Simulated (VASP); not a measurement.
# TiTe2: energy above the fitted minimum against volume, fitted and tested on a withheld row

System: TiTe2, 1 Ti and 2 Te in the cell, space group P-3m1. From the study “TiTe2 with r2SCAN: from relaxation to properties”.

Method: Birch-Murnaghan fit, r2SCAN; plane waves and PAW (VASP 6.6.1). Spin-orbit coupling is left out, and with elements this heavy it would split and shift bands near the Fermi level. The k-sampling is coarse for a metal, so the Fermi level, pressures and the shape of the cell carry errors. Magnetism was not tested. Modes at Γ alone can't show that the crystal is stable at other wave vectors. The bonds form layers, and without a dispersion term the spacing between them, and what depends on it, is unreliable. No search among competing phases was made, and a listed structure need not be the one stable at ambient conditions. All values are for a static lattice at zero temperature.

Computed values, one withheld:

| volume (Å³/atom) | energy above the fitted minimum (eV/atom) |
| --- | --- |
| 26.89 | 0.02288 |
| 27.462 | ? |
| 28.034 | 0.00272 |
| 28.606 | -0.00002 |
| 29.178 | 0.00172 |
| 29.751 | 0.00747 |
| 30.323 | 0.01684 |

Q: What energy above the fitted minimum should the row at volume = 27.462 Å³/atom hold? Fit a suitable law to the other rows.

**Law.** Energy against volume follows the Birch–Murnaghan form, which is a polynomial in the Eulerian strain: third order, a cubic in t = (V/28.606)^(−2/3) − 1. In symbols, E = c0 + c1 t + c2 t² + c3 t³, with energy above the fitted minimum in eV/atom.

**Fit.** Least squares on 6 rows gives c0 = 1.4375e-5, c1 = 0.0318289, c2 = 12.2909 and c3 = -3.48094.

| volume (Å³/atom) | t | computed | fit | computed − fit |
| --- | --- | --- | --- | --- |
| 26.89 | 0.042104 | 0.02288 | 0.022883 | -0.000003 |
| 28.034 | 0.013557 | 0.00272 | 0.002696 | 0.000024 |
| 28.606 | 0 | -0.00002 | 0.000014 | -0.000034 |
| 29.178 | -0.013112 | 0.00172 | 0.001718 | 0.000002 |
| 29.751 | -0.025825 | 0.00747 | 0.007449 | 0.000021 |
| 30.323 | -0.038115 | 0.01684 | 0.016849 | -0.000009 |

The slope vanishes at t = -0.001294, so the minimum lies at V = 28.606 × (1 + t)^(−3/2) = 28.66 Å³/atom. There B = V d²E/dV² = (4/9)(1 + t)² (d²E/dt²) / V = 61 GPa.

**Prediction.** At volume = 27.462 Å³/atom, t = 0.027582, so the law predicts 0.010170 eV/atom. The computed value is 0.01024 eV/atom, 0.000070 above the prediction. The row lies between fitted rows, so this is an interpolation. The miss is 3.6 times the rms residual of the fit, 0.000019.

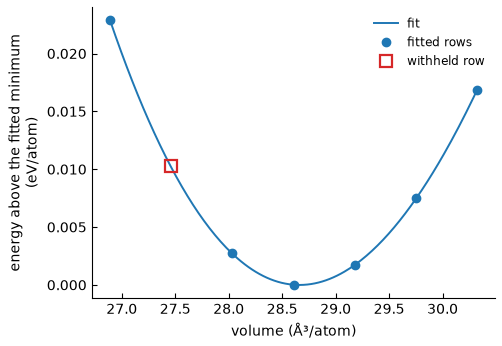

The rows, the fitted law and the withheld row.

Wall times in the study that this comes from, which may hold more runs than are used here (VASP, r2SCAN, TiTe2, 3 atoms, cutoff 400 eV), all on 2 MPI ranks of Intel Xeon Platinum 8488C (Sapphire Rapids), shared host:

| run | k-mesh | runs | wall time |
| --- | --- | --- | --- |
| cell relaxation | 6×6×3 | 2 | 35 s to 7 min each |
| SCF | 6×6×3 | 8 | 24 to 41 s each |
| SCF and bands | 6×6×3 | 1 | 2.9 min |
| SCF and DOS | 9×9×4 | 1 | 96 s |
| finite displacements | 12×12×6 | 1 | 28 min |

[Hosts, paths, dates, database ids (printed as entryN), source tags and the programs' standing remarks are cut or masked in the printed files.]

[A measured line is paired with the nearest computed mode of its activity, which favours agreement.]

[In band tables of VASP the shares of atoms and orbitals are scaled to a sum of 1 inside the atoms' spheres.]
